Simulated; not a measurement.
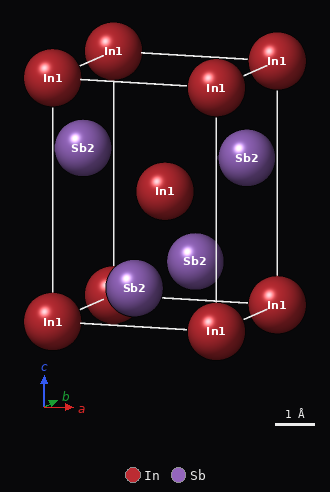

The input geometry of the first run (spheres-only view of the cell 2 times as large as that of the calculation, set on its symmetry axes, seen slightly off an axis; atoms are numbered from 1 in the order of the input). An atom can appear more than once, as a periodic image.

# InSb: one change and its effect

System: InSb (2 atoms in the cell).
Method of the first run: DFT PBE, scalar-relativistic, plane waves, PAW, no spin polarisation.

The structure derives from an entry of the Crystallography Open Database. Text and figures count atoms from 1; the logs count them from 0 in places.

**Input file, the first run**
```yaml
crystal:
  lattice:
    - [0.0, 3.2391, 3.2391]
    - [3.2391, 0.0, 3.2391]
    - [3.2391, 3.2391, 0.0]
  atoms:
    - { symbol: In, position: [0.0, 0.0, 0.0] }
    - { symbol: Sb, position: [0.6573816801, 0.8426183199, 0.6573816801] }
basis:
  ecutwfc: 420
kpoints:
  mp_grid: { grid: [12, 12, 12] }
hamiltonian:
  xc: pbe
scf:
  occupations: { method: gaussian, width: 0.15 }
output:
  forces: true
  stress: true
  eigenvalues: true
```

Launched with:
```bash
dft run input.yaml --threads 1 --pin off --max-ram 2560MiB --backend cpu --events-out ev --progress --plain --runs-dir out
```

Hardware: 1 thread of Intel Xeon (Sapphire Rapids), 192 GiB of memory available, shared host.

**Output, shortened to warnings, some set-up lines, iterations and results (the first run)**
```
Basis set: ecut = 420 eV, 1363 PW (Γ), exchange–correlation on 64×64×64 points (8 copies of the dense FFT grid, shifted against one another)
Symmetry: 4 space group operations
k-points: 280 of 1728 (time reversal used)
Initial density: superposition of atomic densities (neutral atoms: chi_scale 0, normalization atom), corrected by the library's trained network
[...]
SCF iter   1: F=—  HF=-12081.395823 eV  |F-HF|=—  |Δ(HF+E_count)|=         —  Δρ=1.56e-3  dr2=2.51e-3  ethr=1.77e-3  ⟨swp⟩=5.7  Hψ=27540  notcnv=0
SCF iter   2: F=—  HF=-12081.395505 eV  |F-HF|=—  |Δ(HF+E_count)|=   3.18e-4  Δρ=1.03e-3  dr2=1.43e-3  ethr=8.98e-6  ⟨swp⟩=2.6  Hψ=10977  notcnv=0
SCF iter   3: F=—  HF=-12081.395510 eV  |F-HF|=—  |Δ(HF+E_count)|=   5.47e-6  Δρ=5.01e-4  dr2=1.50e-4  ethr=5.10e-6  ⟨swp⟩=2.0  Hψ=8964  notcnv=0
SCF iter   4: F=—  HF=-12081.395471 eV  |F-HF|=—  |Δ(HF+E_count)|=   3.95e-5  Δρ=2.59e-4  dr2=5.65e-5  ethr=5.36e-7  ⟨swp⟩=2.0  Hψ=8281  notcnv=0
SCF iter   5: F=—  HF=-12081.395497 eV  |F-HF|=—  |Δ(HF+E_count)|=   2.60e-5  Δρ=9.14e-5  dr2=1.03e-5  ethr=2.02e-7  ⟨swp⟩=2.0  Hψ=8967  notcnv=0
SCF iter   6: F=—  HF=-12081.395507 eV  |F-HF|=—  |Δ(HF+E_count)|=   9.97e-6  Δρ=5.17e-5  dr2=1.80e-6  ethr=3.68e-8  ⟨swp⟩=2.0  Hψ=6175  notcnv=0
SCF iter   7: F=—  HF=-12081.395507 eV  |F-HF|=—  |Δ(HF+E_count)|=   3.44e-7  Δρ=1.71e-5  dr2=1.92e-7  ethr=6.44e-9  ⟨swp⟩=2.0  Hψ=8975  notcnv=0
SCF iter   8: F=-12081.395507 eV  HF=-12081.395507 eV  |F-HF|=8.69e-10  |Δ(HF+E_count)|=  6.62e-10  Δρ=3.58e-6  dr2=1.15e-8  ethr=3.57e-10  ⟨swp⟩=5.8  Hψ=22149  notcnv=0
SCF 1 converged in 8 iterations: F = -12081.395507 eV  dr2 = 1.15e-8
SCF converged after 8 iterations
Free energy (F): -12081.395507 eV
Harris-Foulkes:  -12081.395507 eV  (|F-HF|=8.69e-10)
Internal energy: -12081.393171 eV  (E = F + TS)
E sigma→0 (E₀):  -12081.394339 eV
Entropy (-TS):   -0.002336 eV (-1.168 meV/atom)
Fermi energy:    7.677406 eV
--- Per-component energies (eV) ---
  E_band       = -265.848864
  E_kinetic    = 452.412882
  E_local      = -3249.989694  (includes V_loc(G=0)·N_el)
  E_nonlocal   = 730.176938
  E_hartree    = 1398.596400
  E_xc         = -354.572144
  E_vxc        = -196.624388  (∫ρ·V_xc dr)
  E_paw        = -8730.830317  (= ΣΔE_a)
  E_vpaw       = -799.019095  (= ΣTr[D̂ρ^β])
  E_aug_tail   = 0.000024  (compensation charges beyond the density's cutoff)
  E_ewald      = -2327.187260
  E_smearing   = -0.002336  (= −TS)
  E_closure    = -0.000000  (closes the sum)
  Σ components = -12081.395507   (vs F -12081.395507, Δ=0.00e0)
--- Forces (eV/Å), atoms counted from 1 ---
  atom   1  In    -0.00000000    -3.38692288    -0.00000000
  atom   2  Sb    -0.00000000     3.38690509    -0.00000000
  max |Σ_I F_I| component: 1.78e-5 eV/Å
--- Stress (GPa, compression-positive) ---
       11.275094       0.000000     -12.973607
        0.000000       3.150318       0.000000
      -12.973607       0.000000      11.275094
  P = ⅓ Tr σ = 8.5668 GPa (85.668 kbar)
```

The input of the second run differs as follows (lines with − go, lines with + come):
```diff
-    - { symbol: Sb, position: [0.6573816801, 0.8426183199, 0.6573816801] }
+    - { symbol: Sb, position: [0.6110725201, 0.79630916, 0.70369084] }
```

Predict how the results change.

With the same functional and potentials, the second run lies 247.8 meV per atom higher. The pressure goes from 8.57 to 10.91 GPa. The largest force goes from 3.387 to 6.440 eV/Å. The SCF takes 7 iterations against 8. The irreducible k-points go from 280 to 868. On the same kind of shared host the second run took about 2.7 times as long.

**Output, shortened to warnings, some set-up lines, iterations and results (the second run)**
```
Basis set: ecut = 420 eV, 1363 PW (Γ), exchange–correlation on 64×64×64 points (8 copies of the dense FFT grid, shifted against one another)
Symmetry: 1 space group operations
k-points: 868 of 1728 (time reversal used)
Initial density: superposition of atomic densities (neutral atoms: chi_scale 0, normalization atom), corrected by the library's trained network
[...]
SCF iter   1: F=—  HF=-12080.900642 eV  |F-HF|=—  |Δ(HF+E_count)|=         —  Δρ=1.79e-3  dr2=3.55e-3  ethr=1.77e-3  ⟨swp⟩=5.9  Hψ=83290  notcnv=0
SCF iter   2: F=—  HF=-12080.900070 eV  |F-HF|=—  |Δ(HF+E_count)|=   5.72e-4  Δρ=1.10e-3  dr2=1.61e-3  ethr=1.27e-5  ⟨swp⟩=2.3  Hψ=31137  notcnv=0
SCF iter   3: F=—  HF=-12080.899927 eV  |F-HF|=—  |Δ(HF+E_count)|=   1.42e-4  Δρ=3.42e-4  dr2=1.05e-4  ethr=5.77e-6  ⟨swp⟩=2.0  Hψ=19320  notcnv=0
SCF iter   4: F=—  HF=-12080.899929 eV  |F-HF|=—  |Δ(HF+E_count)|=   1.30e-6  Δρ=1.70e-4  dr2=3.80e-5  ethr=3.75e-7  ⟨swp⟩=2.1  Hψ=26363  notcnv=0
SCF iter   5: F=—  HF=-12080.899951 eV  |F-HF|=—  |Δ(HF+E_count)|=   2.28e-5  Δρ=6.57e-5  dr2=6.65e-6  ethr=1.36e-7  ⟨swp⟩=2.0  Hψ=18698  notcnv=0
SCF iter   6: F=—  HF=-12080.899960 eV  |F-HF|=—  |Δ(HF+E_count)|=   8.82e-6  Δρ=2.88e-5  dr2=7.63e-7  ethr=2.37e-8  ⟨swp⟩=2.0  Hψ=19132  notcnv=0
SCF iter   7: F=-12080.899961 eV  HF=-12080.899961 eV  |F-HF|=1.63e-8  |Δ(HF+E_count)|=   6.41e-7  Δρ=7.20e-6  dr2=6.10e-8  ethr=3.57e-10  ⟨swp⟩=4.4  Hψ=75958  notcnv=0
SCF 1 converged in 7 iterations: F = -12080.899961 eV  dr2 = 6.10e-8
SCF converged after 7 iterations
Free energy (F): -12080.899961 eV
Harris-Foulkes:  -12080.899961 eV  (|F-HF|=1.63e-8)
Internal energy: -12080.896947 eV  (E = F + TS)
E sigma→0 (E₀):  -12080.898454 eV
Entropy (-TS):   -0.003013 eV (-1.507 meV/atom)
Fermi energy:    7.653389 eV
--- Per-component energies (eV) ---
  E_band       = -267.621654
  E_kinetic    = 452.963245
  E_local      = -3267.285695  (includes V_loc(G=0)·N_el)
  E_nonlocal   = 730.340942
  E_hartree    = 1406.031222
  E_xc         = -354.807640
  E_vxc        = -196.911389  (∫ρ·V_xc dr)
  E_paw        = -8730.717586  (= ΣΔE_a)
  E_vpaw       = -798.794142  (= ΣTr[D̂ρ^β])
  E_aug_tail   = 0.000024  (compensation charges beyond the density's cutoff)
  E_ewald      = -2317.421460
  E_smearing   = -0.003013  (= −TS)
  E_closure    = -0.000000  (closes the sum)
  Σ components = -12080.899961   (vs F -12080.899961, Δ=0.00e0)
--- Forces (eV/Å), atoms counted from 1 ---
  atom   1  In     3.87046825    -3.98991845    -3.25072339
  atom   2  Sb    -3.87044829     3.98990256     3.25070176
  max |Σ_I F_I| component: 2.16e-5 eV/Å
--- Stress (GPa, compression-positive) ---
       16.036942      -8.592920     -14.888227
       -8.592920       5.220111       6.609692
      -14.888227       6.609692      11.458330
  P = ⅓ Tr σ = 10.9051 GPa (109.051 kbar)
```

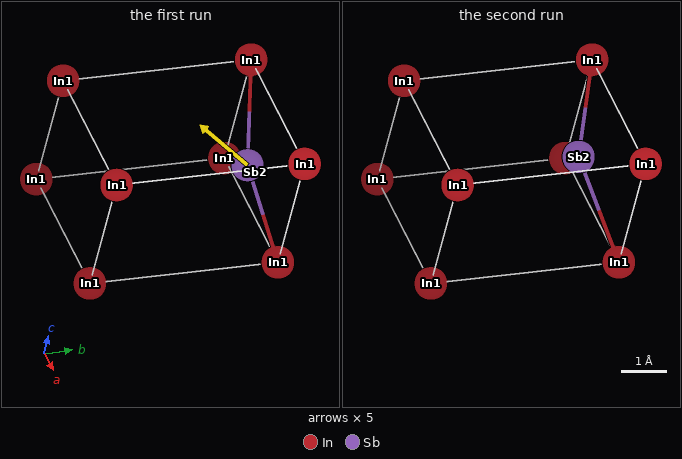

The two input geometries at one scale (ball-and-stick view of the cell of the calculation, seen at an oblique angle). The yellow arrows on the first give the shifts of the atoms relative to the cell, magnified 5 times. The atom that moves furthest is Sb2 (0.30 Å). In stays in place. The cell stays as it was. Among the contacts that change: In1–Sb2 2.507 → 2.711 Å.

**The two runs side by side**

| quantity | the first run | the second run |
| --- | --- | --- |
| outcome | converged | converged |
| free energy per atom (eV) | −6040.6978 | −6040.4500 |
| energy per atom, smearing taken to zero (eV) | −6040.6972 | −6040.4492 |
| gap on the mesh (eV) | 0.00 | 0.00 |
| pressure (GPa) | 8.57 | 10.91 |
| largest force (eV/Å) | 3.387 | 6.440 |
| SCF iterations | 8 | 7 |
| irreducible k-points | 280 | 868 |
| plane waves at Γ | 1363 | 1363 |
| wall time (shared host) | 29 s | 76 s |
